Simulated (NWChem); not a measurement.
**B3LYP/6-31G(d) (spherical functions) run of SO2 (sulfur dioxide)**

Aim: the vertical ionisation energy of SO2 (sulfur dioxide) at B3LYP/6-31G* (spherical functions), from 2 runs. 

The results are computed with NWChem 7.3.0.

10 further runs of the same task are left out: 8 that didn't finish, 2 set aside as unsound or not needed. Runs told in other sessions of the task aren't counted.

**The experiment to reproduce.**

NIST CCCBDB quotes, for the gas: vertical ionisation energy 12.5 eV; dipole moment 1.63 D.

The results are compared with them further down.

## 1. The system as given

The species is SO2 (3 atoms), meant as a singlet with charge 0. SMILES: `O=S=O`. Geometry: relaxed at PBE0-D4/def2-TZVP.

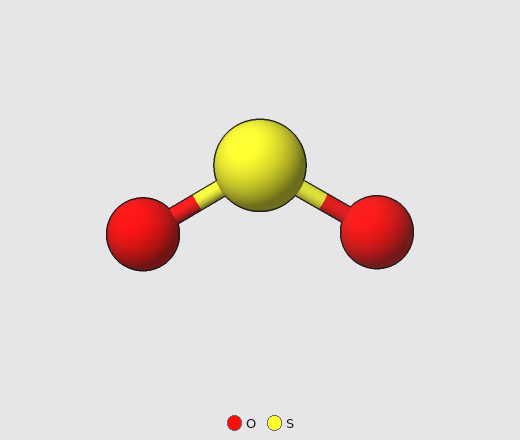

The structure, seen from a chosen angle (oxygen red, sulfur yellow).

## 2. Energy and gradient at B3LYP/6-31G(d) (spherical functions)

input.xyz reads:

```xyz
3
O2S B3LYP
O     -0.974420     0.645900    -0.459510
S      0.269520     0.357380     0.186790
O      0.704900    -1.003280     0.272720
```

input.nw reads:

```
start input
title "O2S B3LYP"
memory 2200 mb
geometry noautosym nocenter noautoz
  load input.xyz
end
basis spherical bse
  * library 6-31G*
end
dft
  xc b3lyp
  grid xfine
  convergence energy 1e-08
  maxiter 100
  mulliken
  print medium
end
task dft gradient
```

Started as:

```console
$ nwchem input.nw > input.out
```

The program printed:

```text
[...]
          Wavefunction type:  closed shell.
          No. of atoms     :     3
          No. of electrons :    32
[...]
          Charge           :     0
          Spin multiplicity:     1
[...]
          AO basis - number of functions:    46
[...]
              XC Information
              --------------
                         B3LYP Method XC Potential
                     Hartree-Fock (Exact) Exchange  0.200
                        Slater Exchange Functional  0.800 local
                    Becke 1988 Exchange Functional  0.720 non-local
              Lee-Yang-Parr Correlation Functional  0.810
                  VWN I RPA Correlation Functional  0.190 local
[...]
 d= 0,ls=0.0,diis     1   -548.4542167368 -6.57D+02  3.77D-02  1.06D+00     1.6
[...]
 d= 0,ls=0.0,diis     8   -548.5793690644  8.05D-10  1.77D-06  2.34D-08     9.8
         Total DFT energy =     -548.579369064362
      One electron energy =     -970.812731796826
           Coulomb energy =      356.752344982336
    Exchange-Corr. energy =      -42.912811935140
 Nuclear repulsion energy =      108.393829685268
[...]
      Total Density - Mulliken Population Analysis
     ---------------------------------------------
    Atom       Charge   Shell Charges
 -----------   ------   -------------------------------------------------------
    1 O    8     8.41   2.00  0.95  2.84  0.93  1.66  0.03
    2 S   16    15.19   2.00  2.00  5.97  1.38  2.53  0.48  0.41  0.41
    3 O    8     8.41   2.00  0.95  2.84  0.93  1.66  0.03
[...]
  wavefunction    = closed shell
                         DFT ENERGY GRADIENTS
    atom               coordinates                        gradient
                 x          y          z           x          y          z
   1 O      -1.841387   1.220574  -0.868348    0.037082  -0.009955   0.019116
   2 S       0.509319   0.675350   0.352982   -0.022930  -0.030406  -0.015892
   3 O       1.332068  -1.895924   0.515366   -0.014152   0.040360  -0.003224
[...]
```

It took 14 s on 1 thread of AMD EPYC, shared host; peak memory 0.13 GiB.

## 3. The doublet cation: the energy at UB3LYP/6-31G(d) (spherical functions)

o2s.xyz reads:

```xyz
3

O     -0.974420     0.645900    -0.459510
S      0.269520     0.357380     0.186790
O      0.704900    -1.003280     0.272720
```

o2s.nw reads:

```
start o2s
memory total 2200 mb
charge 1

geometry units angstroms noautosym nocenter noautoz
  load o2s.xyz
end

basis spherical bse
  * library 6-31G*
end

dft
  xc b3lyp
  mult 2
  grid xfine
  convergence energy 1e-08
  iterations 100
  mulliken
  print medium
end

task dft
```

Started as:

```console
$ nwchem o2s.nw > o2s.out
```

The program printed:

```text
[...]
          Wavefunction type:  spin polarized.
          No. of atoms     :     3
          No. of electrons :    31
[...]
          Charge           :     1
          Spin multiplicity:     2
[...]
          AO basis - number of functions:    46
[...]
              XC Information
              --------------
                         B3LYP Method XC Potential
                     Hartree-Fock (Exact) Exchange  0.200
                        Slater Exchange Functional  0.800 local
                    Becke 1988 Exchange Functional  0.720 non-local
              Lee-Yang-Parr Correlation Functional  0.810
                  VWN I RPA Correlation Functional  0.190 local
[...]
 d= 0,ls=0.0,diis     1   -548.0124725629 -6.56D+02  1.60D-02  3.11D-01     2.2
[...]
 d= 0,ls=0.0,diis    11   -548.1311505781 -3.26D-09  1.29D-06  4.66D-09    19.2
[...]
         Total DFT energy =     -548.131150578135
      One electron energy =     -959.657053216696
           Coulomb energy =      345.619923043933
    Exchange-Corr. energy =      -42.487850090641
 Nuclear repulsion energy =      108.393829685268
[...]
      Total Density - Mulliken Population Analysis
     ---------------------------------------------
    Atom       Charge   Shell Charges
 -----------   ------   -------------------------------------------------------
    1 O    8     8.12   2.00  0.99  2.76  0.92  1.42  0.04
    2 S   16    14.75   2.00  2.00  5.97  1.42  2.54  0.22  0.23  0.36
    3 O    8     8.12   2.00  0.99  2.76  0.92  1.42  0.04
[...]
      <S2> =      0.7580 (Exact =     0.7500)
[...]
```

Run time: 20 s. Hardware: 1 thread of AMD EPYC, shared host; peak memory 0.12 GiB.

## 4. What came out

At B3LYP/6-31G* (spherical functions):

| quantity | value |
| --- | --- |
| singlet SO2: total energy | -548.57937 Eh |
| singlet SO2: dipole moment | 1.71 D |
| singlet SO2: HOMO energy | -8.96 eV |
| singlet SO2: LUMO energy | -3.32 eV |
| singlet SO2: HOMO–LUMO gap | 5.64 eV |
| singlet SO2: largest force on an atom | 2.206 eV/Å |
| doublet cation: total energy | -548.13115 Eh |
| doublet cation: HOMO energy (highest over α and β) | -18.29 eV |
| doublet cation: LUMO energy (lowest over α and β) | -15.44 eV |
| doublet cation: ⟨S²⟩ | 0.758 |
| vertical ionisation energy (to the doublet cation) | 12.197 eV |

What this shows: Removing an electron at fixed nuclei costs 12.20 eV (1177 kJ/mol). The largest force (singlet SO2) is 2.21 eV/Å: the shape isn't a stationary point for this species at this level. −ε(HOMO) before ionisation, 8.96 eV, is 3.24 eV below this ionisation energy. The measured vertical value is 12.50 eV (NIST CCCBDB): this level is 0.30 eV (2.4 %) too low. Mulliken charges (singlet SO2) run from -0.41 on O1 to +0.81 on S2. At B3LYP/6-31G*: Experiment gives 1.63 D for the dipole moment (NIST CCCBDB), so the computed value is 0.08 D (5 %) too high.
